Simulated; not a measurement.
# Relaxation around H on the Br site in Na₃BrO

H on the Br site in Na₃BrO, a crystal with space group Pm3̄m: charge state −1, in a supercell of 60 atoms whose total spin moment was set to 1 μB. The atoms were relaxed with PBEsol.

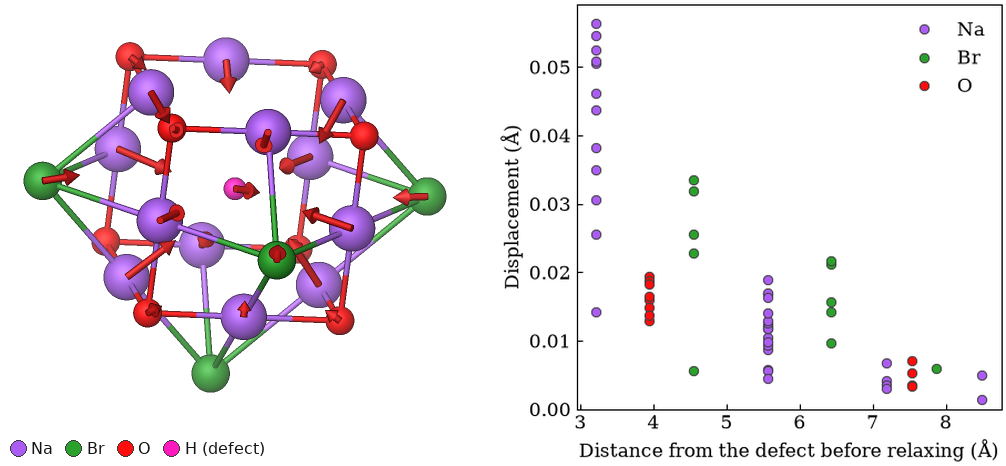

Left: the surroundings of the defect before relaxing, with arrows 27 times as long as the displacements. Right: how far each other atom moves.

The nearest neighbours of the H atom are twelve Na. Their distance from it shrinks from 3.21 to 3.17 Å on average. They don't all do so alike: afterwards they lie between 3.14 and 3.20 Å away. The largest displacement of another atom is 0.06 Å; beyond 4.5 Å, half the shortest distance between a defect and its periodic image, no atom moves by more than 0.03 Å.

Run time: 74 s on 4 threads of Intel Xeon 6975P-C (Granite Rapids), shared host (relaxation of atoms, PBEsol, spin-polarised, Na36HBr11O12, 60 atoms, charge -1, k-mesh 1×1×1, cutoff 420 eV).
